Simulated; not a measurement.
# The substitutional impurity Lu_Al in Al2O3 (R-3c) at charge −1

Aim: the structure, spin and electronic states of Lu_Al in Al2O3 (R-3c) with charge −1. The model is a cell of 80 host atoms with 1 Al taken out and 1 Lu put in.

Method: plane-wave PAW DFT, PBEsol; relaxation and single points of a defect supercell at fixed charge in a uniform background.

## 1. Set-up

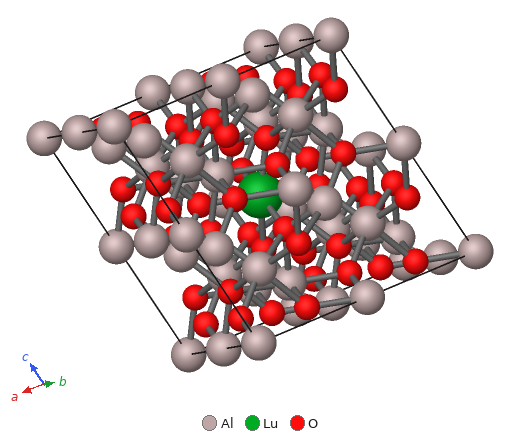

The cell as given, slightly off an axis (aluminium light grey, lutetium green, oxygen red). Bonds to atoms that aren't drawn are left out. Some periodic images of atoms are drawn too.

The cell holds 80 atoms: 31 Al, 1 Lu and 48 O. Cell: a = 10.278 Å, b = 10.278 Å, c = 10.278 Å, α = 55.3°, β = 55.3°, γ = 55.3°. It derives from Al2O3 (space group R-3c). Nearest the centre at fractional (0.426, 0.426, 0.426): Lu2 at 0.00 Å, O49 at 1.86 Å, O20 at 1.86 Å, O26 at 1.86 Å, O47 at 1.97 Å, O25 at 1.97 Å, O18 at 1.97 Å, Al1 at 2.66 Å. The cell carries charge −1.

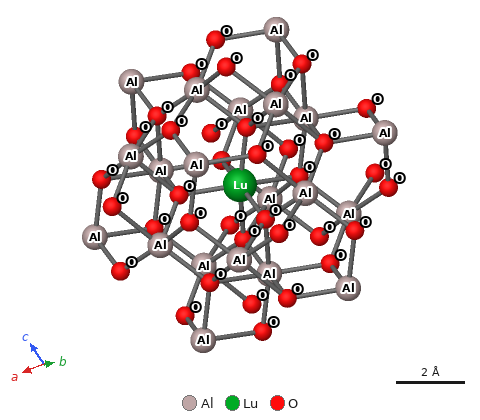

The atoms within 5 Å of the centre.

Structure file:

```xyz
80
Lattice="4.7733 2.7559 8.6752 -4.7733 2.7559 8.6752 0.0000 -5.5117 8.6752" Properties=species:S:1:pos:R:3 pbc="T T T"
Al    0.0000    0.0000    8.4317
Lu    0.0000    0.0000   11.0876
Al    0.0000    0.0000    1.9253
Al    0.0000    0.0000    4.5811
O     0.9268   -1.3779    5.4220
O     1.6567    0.1137    7.5908
O    -1.6567   -0.1137    5.4220
O     0.7299    1.4916    5.4220
O    -0.7299   -1.4916    7.5908
O    -0.9268    1.3779    7.5908
Al    0.0000   -2.7559   12.7694
Al    0.0000   -2.7559   15.4252
Al    0.0000   -2.7559    6.2629
Al    0.0000   -2.7559    8.9188
O     0.9268   -4.1338    9.7597
O     1.6567   -2.6422   11.9285
O    -1.6567   -2.8696    9.7597
O     0.7299   -1.2642    9.7597
O    -0.7299   -4.2475   11.9285
O    -0.9268   -1.3779   11.9285
Al   -2.3867    1.3779   12.7694
Al   -2.3867    1.3779   15.4252
Al   -2.3867    1.3779    6.2629
Al   -2.3867    1.3779    8.9188
O    -1.4598    0.0000    9.7597
O    -0.7299    1.4916   11.9285
O    -4.0434    1.2642    9.7597
O    -1.6567    2.8696    9.7597
O    -3.1166   -0.1137   11.9285
O    -3.3135    2.7559   11.9285
Al   -2.3867   -1.3779   17.1070
Al   -2.3867   -1.3779   19.7628
Al   -2.3867   -1.3779   10.6005
Al   -2.3867   -1.3779   13.2564
O    -1.4598   -2.7559   14.0973
O    -0.7299   -1.2642   16.2661
O    -4.0434   -1.4916   14.0973
O    -1.6567    0.1137   14.0973
O    -3.1166   -2.8696   16.2661
O    -3.3135    0.0000   16.2661
Al    2.3867    1.3779   12.7694
Al    2.3867    1.3779   15.4252
Al    2.3867    1.3779    6.2629
Al    2.3867    1.3779    8.9188
O     3.3135    0.0000    9.7597
O     4.0434    1.4916   11.9285
O     0.7299    1.2642    9.7597
O     3.1166    2.8696    9.7597
O     1.6567   -0.1137   11.9285
O     1.4598    2.7559   11.9285
Al    2.3867   -1.3779   17.1070
Al    2.3867   -1.3779   19.7628
Al    2.3867   -1.3779   10.6005
Al    2.3867   -1.3779   13.2564
O     3.3135   -2.7559   14.0973
O     4.0434   -1.2642   16.2661
O     0.7299   -1.4916   14.0973
O     3.1166    0.1137   14.0973
O     1.6567   -2.8696   16.2661
O     1.4598    0.0000   16.2661
Al    0.0000    2.7559   17.1070
Al    0.0000    2.7559   19.7628
Al    0.0000    2.7559   10.6005
Al    0.0000    2.7559   13.2564
O     0.9268    1.3779   14.0973
O     1.6567    2.8696   16.2661
O    -1.6567    2.6422   14.0973
O     0.7299    4.2475   14.0973
O    -0.7299    1.2642   16.2661
O    -0.9268    4.1338   16.2661
Al    0.0000    0.0000   21.4446
Al    0.0000    0.0000   24.1004
Al    0.0000    0.0000   14.9382
Al    0.0000    0.0000   17.5940
O     0.9268   -1.3779   18.4349
O     1.6567    0.1137   20.6037
O    -1.6567   -0.1137   18.4349
O     0.7299    1.4916   18.4349
O    -0.7299   -1.4916   20.6037
O    -0.9268    1.3779   20.6037
```

The host's dielectric constants go in as inputs: (3.29, 3.29, 3.26) for the electrons alone, (9.66, 9.66, 11.75) with the ions, from a response run on this crystal (DFPT, PBEsol) at that run's own cell.

The cell's shortest repeat is 9.5 Å.

The total moment is held at 1 μB.

## 2. Relaxation, PBEsol

Random displacements of about 0.05 Å break the site symmetry at the start, so that the relaxation can reach a distorted minimum if there is one. Forces are taken at one point at (¼, ¼, ¼). The cell holds 1 electron more than the neutral one, with a uniform background that keeps it neutral on the whole. The electron count is odd, so at least one spin is unpaired; this run locks the moment at 1 μB.

qm1_M1.relax/input.yaml reads:

```yaml
crystal:
  lattice:
    - [2.38665266, 1.37793456, 4.33762254]
    - [-2.38665266, 1.37793456, 4.33762254]
    - [0.0, -2.75586912, 4.33762254]
  atoms:
    - { symbol: Al, position: [0.6479532, 0.6479532, 0.6479532] }
    - { symbol: Al, position: [0.8520468, 0.8520468, 0.8520468] }
    - { symbol: Al, position: [0.1479532, 0.1479532, 0.1479532] }
    - { symbol: Al, position: [0.3520468, 0.3520468, 0.3520468] }
    - { symbol: O, position: [0.44416831, 0.05583169, 0.75] }
    - { symbol: O, position: [0.94416831, 0.25, 0.55583169] }
    - { symbol: O, position: [0.05583169, 0.75, 0.44416831] }
    - { symbol: O, position: [0.75, 0.44416831, 0.05583169] }
    - { symbol: O, position: [0.25, 0.55583169, 0.94416831] }
    - { symbol: O, position: [0.55583169, 0.94416831, 0.25] }
  supercell: [2, 2, 2]
  defects: [{ substitution: { at: 1, symbol: Lu } }]
total_charge: -1
basis:
  ecutwfc: 420
  xc_grid: 2
hamiltonian:
  xc: pbesol
  pseudopotentials: { kind: paw, paw: { folder: soft_1 }, xc_functional: pbe }
kpoints:
  mp_grid: { grid: [1, 1, 1], shift: [0.25, 0.25, 0.25] }
magnetization:
  spin_polarized: true
  initial_magnetization: 1
  spin_locking: { lock_magnetization: hard }
scf:
  occupations: { method: fixed }
  max_iter: 60
output:
  forces: true
  charged_corrections: { epsilon: [3.29, 3.29, 3.26], static_epsilon: [9.66, 9.66, 11.75] }
relax:
  f_tol: 0.02
  max_steps: 80
  random_displacement: { amplitude: 0.05, seed: 566 }
checkpoint:
  write: "../qm1_M1.relax.run"
  compress: false
  write_wavefunctions: true
  write_every: 100000
```

Run with:

```
dft run input.yaml --threads 4 --pin off --max-ram 7536MiB --backend cpu --events-out ev --progress --plain --runs-dir out
```

Numbers of over 12 decimals in the logs are rounded to 6 here.

What it wrote:

```text
[... repeated set-up lines and file paths are left out, and long positions are rounded to six places ...]
Engine: dft, aarch64-unknown-linux-gnu
Pseudopotentials: kind: paw
Pseudopotential: Al, paw, valence charge 3, recommended cutoff 420 eV (normal), soft_1/Al.paw
Pseudopotential: Lu, paw, valence charge 25, recommended cutoff 420 eV (normal), soft_1/Lu.paw
Pseudopotential: O, paw, valence charge 6, recommended cutoff 420 eV (normal), soft_1/O.paw
Functional definition: PBEsol
  exchange = pbesol_x
  correlation = pbesol_c
Crystal: 80 atoms, lattice volume = 684.717 Å³
Basis set: ecut = 420 eV, 13355 PW (Γ), exchange–correlation on 144×144×144 points (8 copies of the dense FFT grid, shifted against one another)
Bands: 284, of which v1, the nominal top of the filled ones, is band 204 counted from 1 (203 counted from 0)
Symmetry: 1 space group operations
k-points: 1
Non-local potential: Al, projectors of the file, l = 0: 2, l = 1: 2, l = 2: 1
Non-local potential: Lu, projectors of the file, l = 0: 3, l = 1: 2, l = 2: 2, l = 3: 3
Non-local potential: O, projectors of the file, l = 0: 2, l = 1: 2, l = 2: 1
PAW form: soft (Blöchl's): semilocal exchange-correlation on the pseudo side does not see the compensation charge
PAW frozen core: Al, regenerated for the run's functional, and the local potential with it (the file was generated under x = pbe(κ = 0.804, μ = 0.219515), c = pbe(β = 0.066725))
PAW frozen core: Lu, regenerated for the run's functional, and the local potential with it (the file was generated under x = pbe(κ = 0.804, μ = 0.219515), c = pbe(β = 0.066725))
PAW frozen core: O, regenerated for the run's functional, and the local potential with it (the file was generated under x = pbe(κ = 0.804, μ = 0.219515), c = pbe(β = 0.066725))
PAW one-centre angular grid: Al, 110 points (default); XC on 64 Gauss nodes
PAW one-centre angular grid: Lu, 590 points (default); XC on 64 Gauss nodes
PAW one-centre angular grid: O, 110 points (default); XC on 64 Gauss nodes
Initial density: superposition of atomic densities (chi_scale 0.1, normalization cell, long waves kept (reshape's long-wave potential 0.63 eV rms))
Starting moments: Σ|m| = 1 μB on 80 of 80 sites
Initial wavefunctions: pseudopotential atomic-orbital guess
Functional: x = pbesol(κ = 0.804, μ = 0.123457), c = pbesol(β = 0.046)
SCF iter   1: F=—  HF=-57955.267919 eV  |F-HF|=—  |Δ(HF+E_count)|=         —  Δρ=7.47e-2 (↑7.47e-2 ↓7.29e-2)  dr2=4.16e2  dr2_m=5.54e-2  M=1.000 μB ∫|m|=1.007 μB  β_m=0.30  ethr=3.10e-3  ⟨swp⟩=4.0  Hψ=2122  notcnv=0  defer=156
preconditioner: auto → Resta (q_TF=auto, 2.502 Å⁻¹)  ε∞=3.4  [insulator: Δε(μ)=0.018 eV  Ē_g=18.262 eV  n_scr=174 (ndim 8)  ℏωp=28.3 eV  f_vac=0.000  ε∞_Penn≈3.4]
spin=Collinear: Resta preconditioning applied to the charge; magnetization (m = ρ↑ − ρ↓) channel mixes plain (no charge-response kernel on spin).
SCF iter   2: F=—  HF=-57910.112616 eV  |F-HF|=—  |Δ(HF+E_count)|=    4.52e1  Δρ=3.39e-2 (↑3.28e-2 ↓3.39e-2)  dr2=3.24e1  dr2_m=6.79e-3  M=1.000 μB ∫|m|=1.003 μB  β_m=0.33  ethr=3.10e-3  ⟨swp⟩=4.0  Hψ=1199  notcnv=0  defer=154
SCF iter   3: F=—  HF=-57901.128127 eV  |F-HF|=—  |Δ(HF+E_count)|=    8.98e0  Δρ=1.94e-2 (↑1.86e-2 ↓1.94e-2)  dr2=9.08e0  dr2_m=3.04e-3  M=1.000 μB ∫|m|=1.006 μB  β_m=0.39  ethr=3.10e-3  ⟨swp⟩=3.0  Hψ=1134  notcnv=0  defer=153
SCF iter   4: F=—  HF=-57899.032950 eV  |F-HF|=—  |Δ(HF+E_count)|=    2.10e0  Δρ=1.05e-2 (↑1.03e-2 ↓1.05e-2)  dr2=1.71e0  dr2_m=7.65e-4  M=1.000 μB ∫|m|=1.012 μB  β_m=0.50  ethr=2.23e-3  ⟨swp⟩=2.5  Hψ=1004  notcnv=0  defer=156
SCF iter   5: F=—  HF=-57898.897791 eV  |F-HF|=—  |Δ(HF+E_count)|=   1.35e-1  Δρ=3.51e-3 (↑3.43e-3 ↓3.51e-3)  dr2=2.15e-1  dr2_m=1.30e-4  M=1.000 μB ∫|m|=1.019 μB  β_m=0.53  ethr=4.20e-4  ⟨swp⟩=3.5  Hψ=921  notcnv=0  defer=157
SCF iter   6: F=—  HF=-57898.920849 eV  |F-HF|=—  |Δ(HF+E_count)|=   2.31e-2  Δρ=2.02e-3 (↑2.02e-3 ↓2.00e-3)  dr2=7.34e-2  dr2_m=2.43e-5  M=1.000 μB ∫|m|=1.021 μB  β_m=0.77  ethr=5.29e-5  ⟨swp⟩=4.5  Hψ=934  notcnv=0  defer=157
SCF iter   7: F=—  HF=-57898.902766 eV  |F-HF|=—  |Δ(HF+E_count)|=   1.81e-2  Δρ=5.64e-4 (↑5.64e-4 ↓5.42e-4)  dr2=5.75e-3  dr2_m=5.56e-6  M=1.000 μB ∫|m|=1.021 μB  β_m=0.67  ethr=1.80e-5  ⟨swp⟩=3.0  Hψ=997  notcnv=0  defer=157
SCF iter   8: F=—  HF=-57898.903295 eV  |F-HF|=—  |Δ(HF+E_count)|=   5.29e-4  Δρ=1.92e-4 (↑1.92e-4 ↓1.82e-4)  dr2=1.40e-3  dr2_m=1.91e-6  M=1.000 μB ∫|m|=1.021 μB  β_m=0.84  ethr=1.41e-6  ⟨swp⟩=2.0  Hψ=740  notcnv=0  defer=157
SCF iter   9: F=—  HF=-57898.903527 eV  |F-HF|=—  |Δ(HF+E_count)|=   2.32e-4  Δρ=1.05e-4 (↑1.05e-4 ↓1.04e-4)  dr2=6.12e-4  dr2_m=4.79e-7  M=1.000 μB ∫|m|=1.021 μB  β_m=0.84  ethr=3.44e-7  ⟨swp⟩=2.5  Hψ=826  notcnv=0  defer=157
SCF iter  10: F=—  HF=-57898.903343 eV  |F-HF|=—  |Δ(HF+E_count)|=   1.84e-4  Δρ=3.03e-5 (↑3.03e-5 ↓2.59e-5)  dr2=1.87e-5  dr2_m=1.27e-7  M=1.000 μB ∫|m|=1.021 μB  β_m=0.92  ethr=1.50e-7  ⟨swp⟩=2.5  Hψ=826  notcnv=0  defer=157
SCF iter  11: F=-57898.903343 eV  HF=-57898.903349 eV  |F-HF|=5.95e-6  |Δ(HF+E_count)|=   5.93e-6  Δρ=2.02e-5 (↑2.02e-5 ↓2.00e-5)  dr2=7.34e-6  dr2_m=4.65e-9  M=1.000 μB ∫|m|=1.021 μB  ethr=2.46e-9  ⟨swp⟩=4.5  Hψ=1798  notcnv=0
SCF 1 converged in 11 iterations: F = -57898.903343 eV  dr2 = 7.34e-6
  greatest PAW one-centre occupation: 1.003 electrons in one spin orbital (limit 2), on the Lu atom at site 1 (counted from 0), in its partial waves of l = 1
relax step   1: F+E_penalty+E_count = -57898.90334259 eV  Δ(F+E_penalty+E_count) = +0.000e0 eV  max|allowed force component| = 5.475e0 eV/Å  Δτ_max = 0.0000 Å  (11 SCF iters, dr2 threshold 1.00e-5 eV, accepted)
[... the SCF cycles and remarks between the steps are left out from here to the last step ...]
relax step   2: F+E_penalty+E_count = -57902.48940319 eV  Δ(F+E_penalty+E_count) = -3.586e0 eV  max|allowed force component| = 1.287e0 eV/Å  Δτ_max = 0.1610 Å  (7 SCF iters, dr2 threshold 1.00e-4 eV, accepted)
relax step   3: F+E_penalty+E_count = -57903.49240478 eV  Δ(F+E_penalty+E_count) = -1.003e0 eV  max|allowed force component| = 2.472e-1 eV/Å  Δτ_max = 0.1698 Å  (7 SCF iters, dr2 threshold 1.00e-4 eV, accepted)
relax step   4: F+E_penalty+E_count = -57903.52040106 eV  Δ(F+E_penalty+E_count) = -2.800e-2 eV  max|allowed force component| = 8.524e-2 eV/Å  Δτ_max = 0.0175 Å  (6 SCF iters, dr2 threshold 3.82e-6 eV, accepted)
relax step   5: F+E_penalty+E_count = -57903.52371698 eV  Δ(F+E_penalty+E_count) = -3.316e-3 eV  max|allowed force component| = 3.328e-3 eV/Å  Δτ_max = 0.0050 Å  (6 SCF iters, dr2 threshold 4.54e-7 eV, accepted)
iter 1 solved again at ethr=2.37e-11 eV; its pass at ethr=3.10e-3 eV (dr2=9.66e-8 eV) is discarded
SCF iter   1: F=—  HF=-57903.523717 eV  |F-HF|=—  |Δ(HF+E_count)|=         —  Δρ=2.32e-6 (↑2.32e-6 ↓2.31e-6)  dr2=9.66e-8  dr2_m=1.45e-10  M=1.000 μB ∫|m|=1.024 μB  β_m=0.30  ethr=2.37e-11  ⟨swp⟩=2.0  Hψ=1294  notcnv=0  defer=152
SCF iter   2: F=-57903.523717 eV  HF=-57903.523717 eV  |F-HF|=4.82e-9  |Δ(HF+E_count)|=   3.68e-8  Δρ=1.39e-6 (↑1.37e-6 ↓1.39e-6)  dr2=3.59e-8  dr2_m=8.54e-11  M=1.000 μB ∫|m|=1.024 μB  ethr=2.37e-11  ⟨swp⟩=2.0  Hψ=1807  notcnv=0
SCF 6 converged in 2 iterations: F = -57903.523717 eV  dr2 = 3.59e-8
relax step   6: F+E_penalty+E_count = -57903.52371708 eV  Δ(F+E_penalty+E_count) = -1.062e-7 eV  max|allowed force component| = 3.334e-3 eV/Å  Δτ_max = 0.0000 Å  (2 SCF iters, accepted)
NSCF: frozen V_eff on 1 k-points
the band table was solved once a step of the walk had ended and its energy, with any forces and stress, was formed, with the checks that follow a solve (2806 applications of the Hamiltonian). They found nothing against the state; [...]
SCF converged after 2 iterations
Magnetization: 1.0000 μB (204.0000 up, 203.0000 down)
Absolute magnetization: 1.0231 μB (∫|ρ↑−ρ↓|, with the PAW one-centre terms)
Spin contamination: 0.0002 ħ² per cell (⟨S²⟩ above its minimum at these occupations)
Per-site moments (μB) at R_I (Å): [(0.00337277, 0.770785), (0.00751635, 0.838901), (0.00337855, 0.767407), [... 77 left out ...]
Free energy (F): -57903.523717 eV
Harris-Foulkes:  -57903.523717 eV  (|F-HF|=4.82e-9)
Internal energy: -57903.523717 eV  (E = F + TS)
E sigma→0 (E₀):  -57903.523717 eV
Fermi energy:    14.236160 (↑ 14.236160, ↓ 8.219276) eV
--- Per-component energies (eV) ---
  E_band       = 553.831123
  E_kinetic    = 9534.201128
  E_local      = -24647.886880  (includes V_loc(G=0)·N_el)
  E_nonlocal   = 3512.865619
  E_hartree    = 9887.197864
  E_xc         = -4869.469289
  E_vxc        = -5663.789173  (∫ρ·V_xc dr)
  E_paw        = -29029.025565  (= ΣΔE_a)
  E_vpaw       = -1955.992586  (= ΣTr[D̂ρ^β])
  E_aug_tail   = 0.037985  (compensation charges beyond the density's cutoff)
  E_ewald      = -22294.923594
  E_core_change = 3.479015  (= ΣΔE_core)
  E_smearing   = -0.000000  (= −TS)
  E_closure    = 0.000000  (closes the sum)
  E_deformation_potential = -19.056328  (in the stress; not in F)
  Σ components = -57903.523717   (vs F -57903.523717, Δ=0.00e0)
--- Forces (eV/Å), atoms counted from 1 ---
  atom   1  Al     0.00038262     0.00007461    -0.00152095
  atom   2  Lu     0.00033988     0.00026986     0.00074254
  [... 15 atoms left out ...]
  atom  18  O      0.00102164     0.00180641    -0.00072797
  [... 1 atom left out ...]
  atom  20  O     -0.00086832    -0.00163351    -0.00226810
  [... 4 atoms left out ...]
  atom  25  O      0.00090191    -0.00049222     0.00056555
  atom  26  O      0.00010037     0.00088768    -0.00333060
  [... 20 atoms left out ...]
  atom  47  O     -0.00184433     0.00004689     0.00070168
  [... 1 atom left out ...]
  atom  49  O      0.00204789    -0.00009942    -0.00156132
  [... 3 atoms left out ...]
  atom  53  Al     0.00100671     0.00049797     0.00051701
  [... 9 atoms left out ...]
  atom  63  Al     0.00143121     0.00020771     0.00023754
  [... 17 atoms left out ...]
  max |Σ_I F_I| component: 3.93e-4 eV/Å
--- Charged-cell corrections in eV (Makov–Payne, q = -1.000 e, ε = [9.660, 9.660, 11.750]) ---
  F (periodic)     = -57903.523717  (uncorrected; the corrections below are reported, never added to it)
  E_corr1          = +0.228800  (monopole, q²α_M/2ε̄L, of the cell on which ε is isotropic)
  F Makov-Payne    = -57903.294917  (F + E_corr1; no measured alignment; for a localised charge, not one spread in a band: unchecked)
  no potential alignment in this run, which stands beside a crystal: run the host's input off dft write-host-input, and read the two finished runs by dft place-levels (neither reads a slab, a wire or a sheet, whose cell leaves a vacuum)
--- Band table (eV) ---
  k-point 0 ↑: bands = ["-44.2028", "-15.5915", "-15.5915", "-15.3852", [... 276 left out ...] "20.8361", "20.8823", "21.0224", "21.0409"]
  k-point 0 ↓: bands = ["-44.1936", "-15.5831", "-15.5830", "-15.3540", [... 276 left out ...] "20.8795", "20.9199", "21.0587", "21.0882"]
--- Relaxed structure (6 steps of the walk, 6 accepted, 0 SCFs on fresh bases) ---
  F+E_penalty+E_count = -57903.52371708 eV   max|allowed force component| = 3.334e-3 eV/Å
  atoms:
    - { symbol: Al, position: [0.325536, 0.324024, 0.325427] }
    - { symbol: Lu, position: [0.435914, 0.434417, 0.435808] }
    [... 15 atoms left out ...]
    - { symbol: O, position: [0.378974, 0.208908, 0.529746] }
    [... 1 atom left out ...]
    - { symbol: O, position: [0.250747, 0.471547, 0.655602] }
    [... 4 atoms left out ...]
    - { symbol: O, position: [0.210411, 0.528327, 0.378870] }
    - { symbol: O, position: [0.473084, 0.654194, 0.250623] }
    [... 20 atoms left out ...]
    - { symbol: O, position: [0.529848, 0.377463, 0.210303] }
    [... 1 atom left out ...]
    - { symbol: O, position: [0.655692, 0.249231, 0.472969] }
    [... 3 atoms left out ...]
    - { symbol: Al, position: [0.578958, 0.064346, 0.575105] }
    [... 9 atoms left out ...]
    - { symbol: Al, position: [0.575221, 0.577452, 0.065744] }
    [... 17 atoms left out ...]
```

Run time: 1.7 min. Hardware: 4 threads of Arm Neoverse V2, shared host; peak memory 2.4 GiB.

Step by step:

| step | energy less that of the first step (eV) | largest force component (eV/Å) |
| --- | --- | --- |
| 1 | 0.0000 | 5.4748 |
| 2 | -3.5861 | 1.2867 |
| 3 | -4.5891 | 0.2472 |
| 4 | -4.6171 | 0.0852 |
| 5 | -4.6204 | 0.0033 |
| 6 | -4.6204 | 0.0033 |

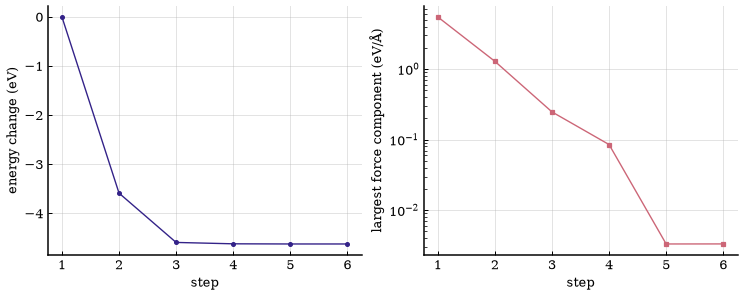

Energy and largest force along the relaxation.

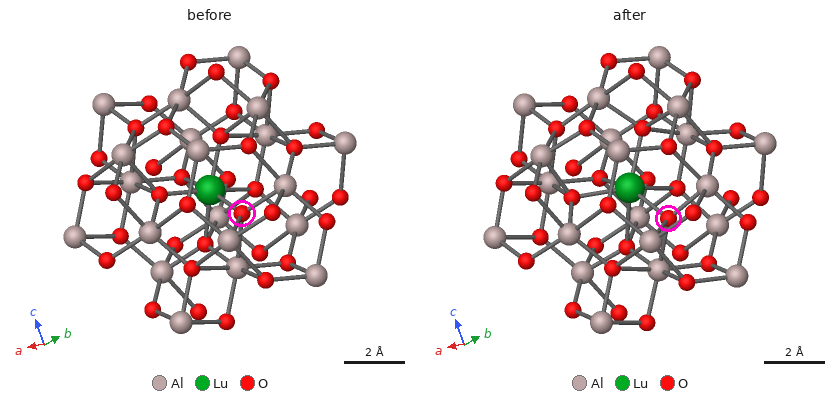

Before and after: the atoms that start within 5 Å of the centre. O26, which moves most, is ringed if it is among them.

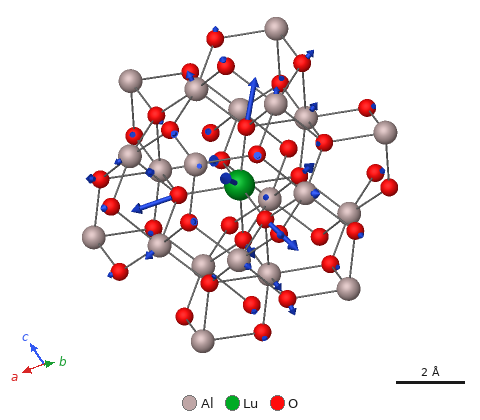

Displacements in the relaxation from the typed sites near the centre, exaggerated, the mean shift taken out; the longest in the cell stands for 0.28 Å.

The atoms that moved most (Å, from the sites as typed, ahead of the random displacement, the mean shift of all atoms taken out):

| atom | dx | dy | dz | length |
| --- | --- | --- | --- | --- |
| O26 | -0.142 | 0.237 | 0.028 | 0.278 |
| O20 | -0.134 | -0.241 | 0.028 | 0.278 |
| O49 | 0.276 | 0.004 | 0.028 | 0.278 |
| Lu2 | 0.000 | 0.000 | 0.246 | 0.246 |
| O25 | -0.065 | -0.049 | -0.062 | 0.102 |
| O47 | -0.010 | 0.081 | -0.062 | 0.102 |
| O18 | 0.075 | -0.032 | -0.061 | 0.102 |
| Al11 | 0.005 | -0.065 | 0.029 | 0.072 |

The largest force component ends at 0.0033 eV/Å, within the tolerance of 0.02 eV/Å. The energy fell by 4.62 eV, counted from the randomly displaced start.

Neighbours of Lu2 at the end:

| atom | distance (Å) |
| --- | --- |
| O20 | 2.034 |
| O49 | 2.034 |
| O26 | 2.034 |
| O18 | 2.236 |
| O25 | 2.237 |
| O47 | 2.237 |
| Al1 | 2.873 |
| Al33 | 2.919 |
| Al63 | 2.919 |
| Al53 | 2.919 |

(Continued in part 2 of 2.)

[Logs are printed without paths, hosts, clocks, repeated set-up lines and the standing remarks that a program may print on its own settings, such as how far it seeks lower states.]

[Hosts, paths, dates, database ids (printed as entryN), source tags and the programs' standing remarks are cut or masked in the printed files.]

[A defect's name tells the site on which it was built; relaxed atoms can leave that site.]

[For some hosts the program warned that the k-mesh of the response run may be too coarse for force constants and the static dielectric constant; such warnings are not shown here.]
